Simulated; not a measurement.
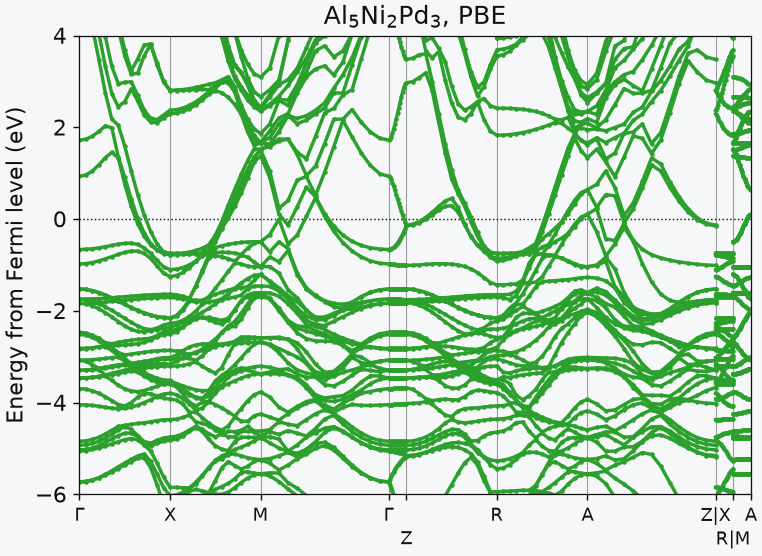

Band structure. Energies are counted from the Fermi level.

What lattice type does the k path imply?

Answer. A primitive tetragonal lattice: the path Γ–X–M–Γ–Z–R–A–Z|X–R|M–A runs through the special points of its Brillouin zone.

Input of the run:

```
crystal:
  lattice:
    - [2.9812546943, 0.0, 0.0]
    - [0.0, 2.9812546943, 0.0]
    - [0.0, 0.0, 15.2868894078]
  atoms:
    - { symbol: Al, position: [0.5, 0.5, 0.1058299832] }
    - { symbol: Al, position: [0.5, 0.5, 0.2881028342] }
    - { symbol: Al, position: [0.5, 0.5, 0.5] }
    - { symbol: Al, position: [0.5, 0.5, 0.7118971658] }
    - { symbol: Al, position: [0.5, 0.5, 0.8941700168] }
    - { symbol: Ni, position: [0.0, 0.0, 0.1964932183] }
    - { symbol: Ni, position: [0.0, 0.0, 0.8035067817] }
    - { symbol: Pd, position: [0.0, 0.0, 0.0] }
    - { symbol: Pd, position: [0.0, 0.0, 0.394641098] }
    - { symbol: Pd, position: [0.0, 0.0, 0.605358902] }
basis:
  ecutwfc: 420
kpoints:
  mp_grid: { grid: [12, 12, 4] }
  band_path:
    path:
      - [[0.0, 0.0, 0.0], [0.0, 0.5, 0.0], [0.5, 0.5, 0.0], [0.0, 0.0, 0.0], [0.0, 0.0, 0.5], [0.0, 0.5, 0.5], [0.5, 0.5, 0.5], [0.0, 0.0, 0.5]]
      - [[0.0, 0.5, 0.0], [0.0, 0.5, 0.5]]
      - [[0.5, 0.5, 0.0], [0.5, 0.5, 0.5]]
    npoints: 14
hamiltonian:
  xc: pbe
scf:
  occupations: { method: gaussian, width: 0.1 }
  n_extra_bands: 25
output:
  forces: true
  stress: true
  eigenvalues: true
  populations: true
  dos: { projected: true, de: 0.02, nscf_kmesh: { grid: [15, 15, 5] } }
  bader: true
  write_density: true
  write_potential: true
  elf: true
  volumetric_format: npy
```

Run as:
```bash
dft run input.yaml --threads 4 --pin off --max-ram 8192MiB --backend cpu --events-out ev --progress --plain --runs-dir out
```

Does this material conduct, going by its bands?

Answer. A metal: 6 bands cross the Fermi level along this path.

Which levels at R lie nearest to the Fermi level?

Answer. At R the nearest levels lie 0.75 eV below and 1.83 eV above the Fermi level.

On which lines of the path do bands cross the Fermi level?

Answer. Bands cross the Fermi level on Γ–X, X–M, M–Γ, Γ–Z, Z–R, R–A, A–Z and M–A, and not on X–R.

The run has no spin polarisation, so a magnetic state may lie lower. The structure is an invented one, so it need not be a known or stable phase.

The PBE single point behind this (10 atoms in its input) took 97 s of wall time on 4 threads of Intel Xeon at 2.5 GHz (Skylake/Cascade Lake), with a peak memory of 1.2 GiB. The host was shared with other jobs. The program was a development build.
